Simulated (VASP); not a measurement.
**Born-charge calculation, with input and output: PbO (part 1 of 4)**

The run: Born-charge calculation of PbO (Pbcm, 8 atoms in the cell). Method and program: Kohn-Sham DFT of a periodic cell, LDA, VASP PAW LDA potentials, recommended, no spin polarisation (VASP 6.6.1).

The structure derives from a Materials Project entry.

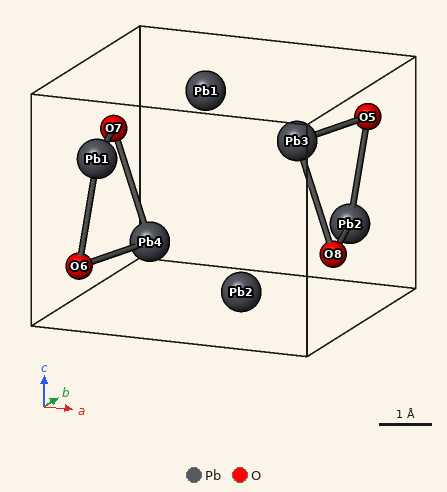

The structure (ball-and-stick view of the cell of the calculation, seen slightly off an axis; atoms are numbered from 1 in the order of the input).

### Results in brief

| quantity | value |
| --- | --- |
| outcome | converged |
| space group (tolerance 0.01 Å) | Pbcm (57) |
| electrons treated | 80 |
| Fermi energy of the self-consistent step | 5.199 eV |
| gap on the k-point mesh | 1.99 eV |
| ε∞ (xx, yy, zz) | 6.99, 7.09, 8.09 |
| hardware | 1 thread of Intel Xeon (Granite Rapids), 96 GiB of memory available, shared host |
| wall time | 68 min |
| peak memory | 0.98 GiB |

### Remarks

Spin–orbit coupling is left out, which matters for Pb.

### INCAR
```
SYSTEM = PbO
PREC = Accurate
ENCUT = 350
EDIFF = 1E-8
ISMEAR = 0
SIGMA = 0.02
LREAL = .FALSE.
LASPH = .TRUE.
NELM = 80
ALGO = Normal
ISIF = 2
LWAVE = .FALSE.
LCHARG = .FALSE.
GGA = CA
LEPSILON = .TRUE.
IBRION = 8
NSW = 1
```

### KPOINTS
```
regular mesh
0
G
  6 6 6
  0 0 0
```

### POSCAR
```
PbO
1.0
    5.7819200000      0.0000000000      0.0000000000
    0.0000000000      5.4132600000      0.0000000000
    0.0000000000      0.0000000000      4.6463400000
Pb O
4 4
Direct
    0.2357600000      0.0069400000      0.7500000000
    0.7642400000      0.9930600000      0.2500000000
    0.7642400000      0.5069400000      0.7500000000
    0.2357600000      0.4930600000      0.2500000000
    0.8621800000      0.9091400000      0.7500000000
    0.1378200000      0.0908600000      0.2500000000
    0.1378200000      0.4091400000      0.7500000000
    0.8621800000      0.5908600000      0.2500000000
```

Launch command:
```bash
cat potpaw_LDA.64/Pb_d/POTCAR potpaw_LDA.64/O/POTCAR > POTCAR
mpirun -np 1 vasp_std > vasp.out
```

### OSZICAR
```
N       E                     dE             d eps       ncg     rms          rms(c)
DAV:   1     0.978261878973E+03    0.97826E+03   -0.31022E+04  6152   0.158E+03
DAV:   2     0.981495250244E+02   -0.88011E+03   -0.84072E+03  6568   0.491E+02
DAV:   3    -0.488927891983E+02   -0.14704E+03   -0.14168E+03  8096   0.234E+02
DAV:   4    -0.565529125842E+02   -0.76601E+01   -0.76266E+01  7992   0.578E+01
DAV:   5    -0.567311753102E+02   -0.17826E+00   -0.17819E+00  7224   0.798E+00    0.155E+01
DAV:   6    -0.491916413387E+02    0.75395E+01   -0.37096E+01  8936   0.418E+01    0.667E+00
DAV:   7    -0.489947113144E+02    0.19693E+00   -0.46982E+00  8072   0.117E+01    0.365E+00
DAV:   8    -0.489062186411E+02    0.88493E-01   -0.14648E+00  9112   0.659E+00    0.156E+00
DAV:   9    -0.488395204149E+02    0.66698E-01   -0.21887E-01  8976   0.413E+00    0.229E-01
DAV:  10    -0.488432577945E+02   -0.37374E-02   -0.33978E-02  7256   0.984E-01    0.736E-02
[... 254 further cycles ...]
RMM:   5    -0.362733936769E+00    0.61784E-04   -0.11957E-04 19009   0.499E-02    0.455E-03
RMM:   6    -0.362727488847E+00    0.64479E-05   -0.23238E-05 19186   0.184E-02    0.108E-03
RMM:   7    -0.362737003599E+00   -0.95148E-05   -0.43534E-06 19799   0.721E-03    0.665E-04
RMM:   8    -0.362738983045E+00   -0.19794E-05   -0.64559E-07 19124   0.264E-03    0.141E-04
RMM:   9    -0.362737636510E+00    0.13465E-05    0.65000E-08 19709   0.107E-03    0.807E-05
RMM:  10    -0.362738206382E+00   -0.56987E-06   -0.11848E-08 19658   0.466E-04    0.297E-05
RMM:  11    -0.362738229438E+00   -0.23055E-07    0.80425E-09 20116   0.242E-04    0.837E-06
RMM:  12    -0.362738212825E+00    0.16612E-07   -0.28095E-08 20404   0.135E-04    0.393E-06
RMM:  13    -0.362738183364E+00    0.29462E-07   -0.22636E-08 20771   0.892E-05    0.109E-06
RMM:  14    -0.362738190045E+00   -0.66817E-08   -0.21137E-08 18821   0.714E-05    0.569E-07
 Linear response finished
```

### Parts of OUTCAR
```
SYSTEM = PbO
   PREC = Accurate
   ENCUT = 350
   EDIFF = 1E-8
   ISMEAR = 0
   LREAL = .FALSE.
   LASPH = .TRUE.
   NELM = 80
   ISIF = 2
   GGA = CA
   LEPSILON = .TRUE.
   IBRION = 8
   NSW = 1

 ion  position               nearest neighbor table
   1  0.236  0.007  0.750-   5 2.22   7 2.25   6 2.43   6 2.43   4 3.51   4 3.51   2 3.58   2 3.58
                             4 3.62   4 3.62   2 3.84   2 3.84   3 3.84   3 3.84   3 4.08   3 4.08
   2  0.764  0.993  0.250-   6 2.22   8 2.25   5 2.43   5 2.43   3 3.51   3 3.51   1 3.58   1 3.58
                             3 3.62   3 3.62   1 3.84   1 3.84   4 3.84   4 3.84   4 4.08   4 4.08
   3  0.764  0.507  0.750-   7 2.22   5 2.25   8 2.43   8 2.43   2 3.51   2 3.51   4 3.58   4 3.58
                             2 3.62   2 3.62   4 3.84   4 3.84   1 3.84   1 3.84   1 4.08   1 4.08
   4  0.236  0.493  0.250-   8 2.22   6 2.25   7 2.43   7 2.43   1 3.51   1 3.51   3 3.58   3 3.58
                             1 3.62   1 3.62   3 3.84   3 3.84   2 3.84   2 3.84   2 4.08   2 4.08
   5  0.862  0.909  0.750-   1 2.22   3 2.25   2 2.43   2 2.43
   6  0.138  0.091  0.250-   2 2.22   4 2.25   1 2.43   1 2.43
   7  0.138  0.409  0.750-   3 2.22   1 2.25   4 2.43   4 2.43
   8  0.862  0.591  0.250-   4 2.22   2 2.25   3 2.43   3 2.43

  LATTYP: Found a simple orthorhombic cell.
 ALAT       =     4.6463400000
 B/A-ratio  =     1.1650589496
 C/A-ratio  =     1.2444031216

  Lattice vectors:

 A1 = (   0.0000000000,   0.0000000000,  -4.6463400000)
 A2 = (   0.0000000000,   5.4132600000,   0.0000000000)
 A3 = (   5.7819200000,   0.0000000000,   0.0000000000)

Analysis of symmetry for initial positions (statically):
=====================================================================
 Subroutine PRICEL returns:
 Original cell was already a primitive cell.

 Routine SETGRP: Setting up the symmetry group for a
 simple orthorhombic supercell.

 Subroutine GETGRP returns: Found  8 space group operations
 (whereof  2 operations were pure point group operations)
 out of a pool of  8 trial point group operations.

The static configuration has the point symmetry S_2 .
 The point group associated with its full space group is D_2h.

Analysis of symmetry for dynamics (positions and initial velocities):
=====================================================================
 Subroutine PRICEL returns:
 Original cell was already a primitive cell.

 Routine SETGRP: Setting up the symmetry group for a
 simple orthorhombic supercell.

 Subroutine GETGRP returns: Found  8 space group operations
 (whereof  2 operations were pure point group operations)
 out of a pool of  8 trial point group operations.

The dynamic configuration has the point symmetry S_2 .
 The point group associated with its full space group is D_2h.

 Subroutine INISYM returns: Found  8 space group operations
 (whereof  2 operations are pure point group operations),
 and found     1 'primitive' translations

----------------------------------------------------------------------------------------

                                     Primitive cell

  volume of cell :     145.4260

  direct lattice vectors                    reciprocal lattice vectors
     5.781920000  0.000000000  0.000000000     0.172952929  0.000000000  0.000000000
     0.000000000  5.413260000  0.000000000     0.000000000  0.184731567  0.000000000
     0.000000000  0.000000000  4.646340000     0.000000000  0.000000000  0.215223165

  length of vectors
     5.781920000  5.413260000  4.646340000     0.172952929  0.184731567  0.215223165

  position of ions in fractional coordinates (direct lattice)
     0.235760000  0.006940000  0.750000000
     0.764240000  0.993060000  0.250000000
     0.764240000  0.506940000  0.750000000
     0.235760000  0.493060000  0.250000000
     0.862180000  0.909140000  0.750000000
     0.137820000  0.090860000  0.250000000
     0.137820000  0.409140000  0.750000000
     0.862180000  0.590860000  0.250000000

  ion indices of the primitive-cell ions
   primitive index   ion index
                 1           1
                 2           2
                 3           3
                 4           4
                 5           5
                 6           6
                 7           7
                 8           8

----------------------------------------------------------------------------------------

 KPOINTS: regular mesh

Automatic generation of k-mesh.
 Grid dimensions read from file:
 generate k-points for:    6    6    6

 Generating k-lattice:

  Cartesian coordinates                     Fractional coordinates (reciprocal lattice)
     0.028825488  0.000000000  0.000000000     0.166666667  0.000000000  0.000000000
     0.000000000  0.030788594  0.000000000     0.000000000  0.166666667  0.000000000
     0.000000000  0.000000000  0.035870527     0.000000000  0.000000000  0.166666667

  Length of vectors
     0.028825488  0.030788594  0.035870527

  Shift w.r.t. Gamma in fractional coordinates (k-lattice)
     0.000000000  0.000000000  0.000000000

 Subroutine IBZKPT returns following result:
 ===========================================

 Found     64 irreducible k-points:

 Following reciprocal coordinates:
            Coordinates               Weight
  0.000000  0.000000  0.000000      1.000000
  0.166667  0.000000  0.000000      2.000000
  0.333333  0.000000  0.000000      2.000000
  0.500000  0.000000  0.000000      1.000000
  0.000000  0.166667  0.000000      2.000000
  0.166667  0.166667  0.000000      4.000000
  0.333333  0.166667  0.000000      4.000000
  0.500000  0.166667  0.000000      2.000000
  0.000000  0.333333  0.000000      2.000000
  0.166667  0.333333  0.000000      4.000000
  0.333333  0.333333  0.000000      4.000000
  0.500000  0.333333  0.000000      2.000000
  0.000000  0.500000  0.000000      1.000000
  0.166667  0.500000  0.000000      2.000000
  0.333333  0.500000  0.000000      2.000000
  0.500000  0.500000  0.000000      1.000000
  0.000000  0.000000  0.166667      2.000000
  0.166667  0.000000  0.166667      4.000000
  0.333333  0.000000  0.166667      4.000000
  0.500000  0.000000  0.166667      2.000000
  0.000000  0.166667  0.166667      4.000000
  0.166667  0.166667  0.166667      8.000000
  0.333333  0.166667  0.166667      8.000000
  0.500000  0.166667  0.166667      4.000000
 [... further k-points ...]
   k-points           NKPTS =     64   k-points in BZ     NKDIM =     64   number of bands    NBANDS=     48
   number of dos      NEDOS =    301   number of ions     NIONS =      8
   total plane-waves  NPLWV =  36288
   dimension x,y,z NGX =    36 NGY =   36 NGZ =   28
   dimension x,y,z NGXF=    72 NGYF=   72 NGZF=   56
   ions per type =               4   4
   NGX,Y,Z   is equivalent  to a cutoff of  10.35, 11.06, 10.02 a.u.
   NGXF,Y,Z  is equivalent  to a cutoff of  20.70, 22.11, 20.04 a.u.
 SYSTEM =  PbO
   PREC   = accura    normal or accurate (medium, high low for compatibility)
   ISTART =      0    job   : 0-new  1-cont  2-samecut
   ICHARG =      2    charge: 1-file 2-atom 10-const
   ISPIN  =      1    spin polarized calculation?
   LNONCOLLINEAR =      F non collinear calculations
   LSORBIT =      F    spin-orbit coupling
   LASPH  =      T    aspherical Exc in radial PAW
   ENCUT  =  350.0 eV  25.72 Ry    5.07 a.u.   8.82  8.26  7.09*2*pi/ulx,y,z
   NELM   =     80;   NELMIN=  2; NELMDL= -5     # of ELM steps
   EDIFF  = 0.1E-07   stopping-criterion for ELM
   LREAL  =      F    real-space projection
   EDIFFG = 0.1E-06   stopping-criterion for IOM
   NSW    =      1    number of steps for IOM
   IBRION =      8    ionic relax: 0-MD 1-quasi-New 2-CG
   NFREE  =      0    steps in history (QN), initial steepest desc. (CG)
   ISIF   =      2    stress and relaxation
   ISYM   =      2    0-nonsym 1-usesym 2-fastsym
   POTIM  = 0.5000    time-step for ionic-motion
   TEBEG  =    0.0;   TEEND  =   0.0 temperature during run
   PSTRESS=    0.0 pullay stress
   NELECT =      80.0000    total number of electrons
   NUPDOWN=      -1.0000    fix difference up-down
   EMIN   =  10.00;   EMAX   =-10.00  energy-range for DOS
   EFERMI =   0.00;   METHOD = LEGACY
   ISMEAR =     0;   SIGMA  =   0.02  broadening in eV -4-tet -1-fermi 0-gaus
   EFERMI_NEDOS =   21; number of points for ismear=-14 and -15
   IALGO  =     38    algorithm
   IMIX   =      4    mixing-type and parameters
     AMIX     =   0.40;   BMIX     =  1.00
     AMIX_MAG =   1.60;   BMIX_MAG =  1.00
  volume/ion in A,a.u.               =      18.18       122.67
  Fermi-wavevector in a.u.,A,eV,Ry     =   1.341398  2.534874 24.481608  1.799347
  Thomas-Fermi vector in A             =   2.469634
   LORBIT       =      0    0 simple, 1 ext, 2 COOP (PROOUT), +10 PAW based schemes
   GGA     = CA    functional components
   LHFCALC =     F    Hartree Fock is set to
   AEXX    =    0.0000 exact exchange contribution
   IVDW    =     0    specifies the selected vdW correction
   LEPSILON=     T    determine dielectric tensor
   LRPA    =     F    only Hartree local field effects (RPA)
 non-spin polarized calculation
 Gauss-broadening in eV      SIGMA  =   0.02
  energy-cutoff  :      350.00
  volume of cell :      145.43
 maximum number of plane-waves:      2194
 NGX is ok and might be reduce to    36
   NGX = 17   NGY = 17   NGZ = 15

--------------------------------------- Ionic step        1  -------------------------------------------

 number of electron      79.9999963 magnetization

 E-fermi :   5.1987     XC(G=0): -10.8341     alpha+bet :-12.2364

 val. band max:        5.1033480403   @ k =   0.5000   0.0000   0.0000
 cond. band min:       7.0909224556   @ k =   0.5000   0.5000   0.3333
 fundamental gap:      1.9875744152
 Fermi energy:         5.1987479911

 k-point     1 :       0.0000    0.0000    0.0000
  band No.  band energies     occupation
      1     -12.6165      2.00000
      2     -12.4449      2.00000
      3     -12.3239      2.00000
      4     -12.2265      2.00000
      5     -10.3800      2.00000
      6     -10.3110      2.00000
      7     -10.3058      2.00000
      8     -10.3033      2.00000
      9     -10.2704      2.00000
     10     -10.2107      2.00000
     11     -10.1944      2.00000
     12     -10.1304      2.00000
     13     -10.1117      2.00000
     14     -10.0897      2.00000
     15     -10.0485      2.00000
     16     -10.0418      2.00000
     17     -10.0230      2.00000
     18     -10.0030      2.00000
     19      -9.9958      2.00000
     20      -9.9676      2.00000
     21      -9.9470      2.00000
     22      -8.8955      2.00000
     23      -8.8665      2.00000
     24      -8.7109      2.00000
     25      -1.8124      2.00000
     26      -1.3615      2.00000
     27      -1.2313      2.00000
     28      -0.4044      2.00000
     29       0.2451      2.00000
     30       0.8380      2.00000
     31       0.9337      2.00000
     32       2.0591      2.00000
     33       2.3414      2.00000
     34       2.9460      2.00000
     35       2.9738      2.00000
     36       3.1180      2.00000
     37       3.6737      2.00000
     38       3.8251      2.00000
     39       4.6829      2.00000
     40       5.0148      2.00000
     41       8.4392      0.00000
     42       9.0674      0.00000
     43       9.6006      0.00000
     44      10.4522      0.00000
     45      10.6733      0.00000
     46      11.1943      0.00000
     47      12.4100      0.00000
     48      12.4946      0.00000

 k-point     2 :       0.1667    0.0000    0.0000
  band No.  band energies     occupation
      1     -12.6079      2.00000
      2     -12.4421      2.00000
      3     -12.3184      2.00000
      4     -12.2203      2.00000
      5     -10.3765      2.00000
      6     -10.3080      2.00000
      7     -10.3078      2.00000
      8     -10.2955      2.00000
      9     -10.2593      2.00000
     10     -10.1994      2.00000
     11     -10.1958      2.00000
     12     -10.1411      2.00000
     13     -10.1152      2.00000
     14     -10.0922      2.00000
     15     -10.0540      2.00000
     16     -10.0528      2.00000
     17     -10.0275      2.00000
     18     -10.0132      2.00000
     19     -10.0070      2.00000
     20      -9.9683      2.00000
     21      -9.9554      2.00000
     22      -8.9144      2.00000
     23      -8.8660      2.00000
     24      -8.7118      2.00000
     25      -2.2925      2.00000
     26      -1.3556      2.00000
     27      -0.6252      2.00000
     28      -0.5370      2.00000
     29       0.2884      2.00000
     30       0.7401      2.00000
     31       1.1107      2.00000
     32       2.0109      2.00000
     33       2.3592      2.00000
     34       2.9281      2.00000
     35       3.0674      2.00000
     36       3.2268      2.00000
     37       3.6559      2.00000
     38       3.8767      2.00000
     39       4.7912      2.00000
     40       5.0122      2.00000
     41       7.9096      0.00000
     42       9.2503      0.00000
     43       9.2525      0.00000
     44      10.5337      0.00000
     45      10.9250      0.00000
     46      11.1031      0.00000
     47      11.9623      0.00000
     48      12.3518      0.00000

 k-point     3 :       0.3333    0.0000    0.0000
  band No.  band energies     occupation
      1     -12.5892      2.00000
      2     -12.4328      2.00000
      3     -12.3040      2.00000
      4     -12.2059      2.00000
      5     -10.3678      2.00000
      6     -10.3166      2.00000
      7     -10.3117      2.00000
      8     -10.2587      2.00000
      9     -10.2315      2.00000
     10     -10.2001      2.00000
     11     -10.1703      2.00000
     12     -10.1630      2.00000
     13     -10.1233      2.00000
     14     -10.0979      2.00000
     15     -10.0794      2.00000
     16     -10.0572      2.00000
     17     -10.0545      2.00000
     18     -10.0390      2.00000
     19     -10.0236      2.00000
     20      -9.9705      2.00000
     21      -9.9678      2.00000
     22      -8.9526      2.00000
     23      -8.8631      2.00000
     24      -8.7126      2.00000
     25      -2.7265      2.00000
     26      -1.3289      2.00000
     27      -0.7825      2.00000
     28      -0.0323      2.00000
     29       0.3896      2.00000
     30       0.7965      2.00000
     31       1.3523      2.00000
     32       1.9172      2.00000
     33       2.4100      2.00000
     34       2.9860      2.00000
     35       3.1500      2.00000
     36       3.3659      2.00000
     37       3.6240      2.00000
     38       4.2110      2.00000
     39       4.8122      2.00000
     40       5.0086      2.00000
     41       7.5595      0.00000
     42       8.6947      0.00000
     43       8.8466      0.00000
     44      10.2969      0.00000
     45      11.0699      0.00000
     46      11.4455      0.00000
     47      11.6829      0.00000
     48      12.2454      0.00000
```
